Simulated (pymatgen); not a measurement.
# Neutron powder lines of GdTaO₄

GdTaO₄ in the monoclinic space group C2/c, a = 7.055 Å, b = 11.075 Å, c = 5.088 Å and β = 130.3° (computed by DFT). The neutron powder pattern was calculated from the crystal structure from 10° to 45° for neutrons of 1.494 Å (kinematic theory, the nuclei alone scatter, the atoms at rest). Lines under 1 % of the strongest are left out.

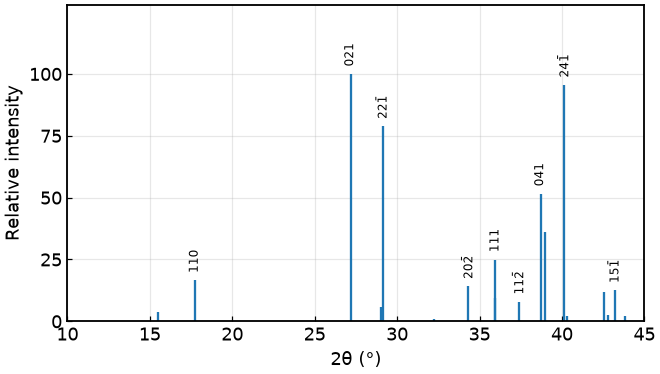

The highest line, (021), stands at 2θ = 27.18° (d = 3.179 Å). The next strongest, (241̄) at 40.15°, reaches 96 % of it. Six lines reach a fifth of the strongest: (021), (221̄), (111), (041), (311̄) and (241̄). The first line, (020) at 15.51°, comes from the widest-spaced planes that reflect noticeably, 5.537 Å apart.

The nine strongest lines:

| 2θ (°) | d (Å) | hkl | planes | relative intensity |
| --- | --- | --- | --- | --- |
| 17.75 | 4.842 | 110 | 4 | 17 |
| 27.18 | 3.179 | 021 | 4 | 100 |
| 29.12 | 2.971 | 221̄ | 4 | 79 |
| 34.32 | 2.532 | 202̄ | 2 | 14 |
| 35.96 | 2.420 | 111 | 4 | 25 |
| 38.70 | 2.254 | 041 | 4 | 52 |
| 38.98 | 2.239 | 311̄ | 4 | 36 |
| 40.15 | 2.176 | 241̄ | 4 | 96 |
| 43.20 | 2.029 | 151̄ | 4 | 12 |

The run (pymatgen, neutron powder pattern, GdTaO4) took 1.2 s on 1 thread of Arm Neoverse V2, shared host.
